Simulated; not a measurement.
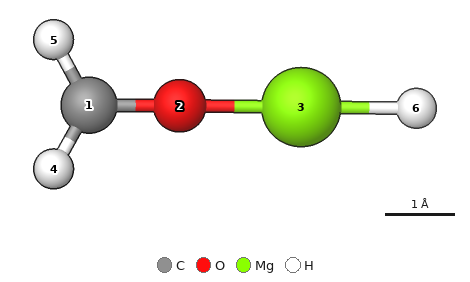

*The structure (ball-and-stick view, seen on its broad side; atoms are numbered from 1 in the order of the input). Sticks mark near contacts.*

**Single-point calculation, with input and output: CH3MgO**

CH3MgO, multiplicity 2, computed with UKS B3LYP-D4/def2-TZVPP.

The geometry comes from this level: PBE0-D4/def2-TZVP.

**The input**
```yaml
crystal:
  periodic: [false, false, false]
  atoms:
    - {symbol: C, position_ang: [-0.211428, -0.606976, -1.035431]}
    - {symbol: O, position_ang: [0.157866, -0.224259, 0.173832]}
    - {symbol: Mg, position_ang: [0.644578, 0.360949, 1.782212]}
    - {symbol: H, position_ang: [0.553396, -0.804713, -1.781083]}
    - {symbol: H, position_ang: [-1.233576, -0.939445, -1.192677]}
    - {symbol: H, position_ang: [1.106768, 0.910178, 3.308421]}
basis:
  gaussian: {orbitals: def2-TZVPP}
magnetization: {spin_polarized: true, initial_magnetization: 1}
hamiltonian: {xc: {name: B3LYP}, dispersion: d4}
```

Launched with:
```bash
dft run in.yaml --threads 2 --pin off --events-out ev --progress --plain --max-ram 4352MiB
```

**Output**
```
Functional definition: B3LYP
  name "B3LYP"
  cite "Stephens, Devlin, Chabalowski & Frisch, J. Phys. Chem. 98, 11623 (1994) doi:10.1021/j100096a001"
  cite "Becke, Phys. Rev. A 38, 3098 (1988) doi:10.1103/PhysRevA.38.3098"
  cite "Lee, Yang & Parr, Phys. Rev. B 37, 785 (1988) doi:10.1103/PhysRevB.37.785"
  cite "Vosko, Wilk & Nusair, Can. J. Phys. 58, 1200 (1980) doi:10.1139/p80-159"
  parameter a0 = 0.2
  parameter ax = 0.72
  parameter ac = 0.81
  exchange = (1 - a0 - ax)*slater_x + ax*b88_x + a0*exact_x
  correlation = (1 - ac)*vwn_rpa_c + ac*lyp_c
796 factors; their error is unknown
mean field evaluation 1: about -8571.5321 eV, gradient 4.1e1 eV
mean field evaluation 2: about -8535.1555 eV, gradient 9.6e1 eV
mean field evaluation 4: about -8578.0006 eV, gradient 7.2e0 eV
mean field evaluation 8: about -8578.2127 eV, gradient 6.0e-2 eV
mean field evaluation 16: about -8578.2314 eV, gradient 1.2e-4 eV
mean field -8578.23143345 eV, -315.2441906452 hartree, gradient 9.8e-6 eV, S^2 0.753662; 0 other end points of the search recorded, 0 dependent functions left out
reference -8578.23169155 eV, -315.2442001303 hartree; 15, 14 occupied and 121, 122 virtual orbitals, 796 factors
Total energy: -8578.34831662 eV, -315.2484860223 hartree
```

**Summary**

```tsv
quantity	value
outcome	converged
total energy	−8578.3483 eV
mean-field energy	−8578.2317 eV
dispersion energy	−0.1166 eV
⟨S²⟩	0.754
SCF solution under orbital rotations	stable
hardware	2 threads of Arm Neoverse V1, 23 GiB of memory available, shared host
wall time	2.4 s (CPU time 4.6 s)
peak memory	0.25 GiB
```
